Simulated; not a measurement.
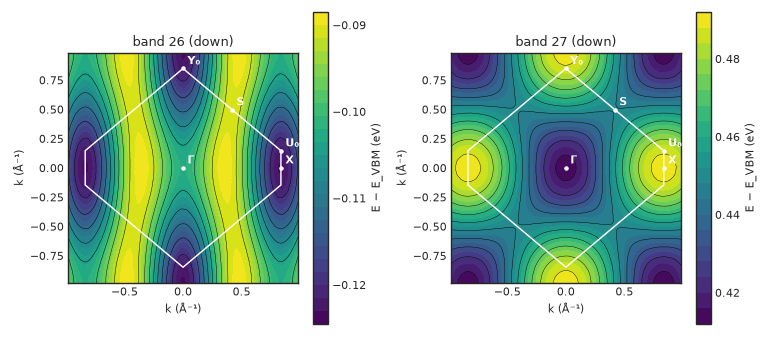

Two bands of AlCoF$_{5}$ (Immm) over the plane through Γ, X and S: the highest mostly filled and the lowest mostly empty one.

All numbers here come from an electronic-structure code, DFT PBEsol, scalar-relativistic, plane waves, PAW; levels and slopes on a dense k mesh at the converged density. Collinear spin polarisation. k mesh for the levels: 18×18×18. The geometry was not relaxed (residual pressure −5 GPa). The cell comes from a database of computed structures, not from a measurement.

Question: Give both levels and their distance at the named points.

Answer:
| point | lower band (eV) | upper band (eV) | distance (eV) |
| --- | --- | --- | --- |
| Γ | −0.10 | 0.41 | 0.52 |
| X | −0.12 | 0.49 | 0.61 |
| S | −0.09 | 0.45 | 0.54 |

Question: Where are the band edges of the whole zone?

Answer: The valence band has two equivalent maxima at T (spin down), where the band is nearly flat; the conduction band has two equivalent minima at R (spin down), nearly flat in two directions, with mass 8.77 mₑ across. The gap is indirect, 0.34 eV at this level of theory, which underestimates gaps and can reorder valleys that lie close. It is nearly direct: the smallest vertical gap, on the Σ₀–Γ line, is only 0.35 eV, so the kind of gap isn't settled at this level.

The run ends with a net moment of 3.0 μB a cell, the order reached from its starting moments, not necessarily the lowest. The mesh is coarse (steps of 0.11 Å⁻¹).

The run behind this (7 atoms in its input) took 7.1 min on 2 threads of Arm Neoverse N1, with a peak memory of 2.1 GiB. Command: `dft run input.yaml --threads 2 --pin off --max-ram 5120MiB --backend cpu --events-out ev --progress --plain --runs-dir out`. The host was shared with other jobs. The program was a development build.
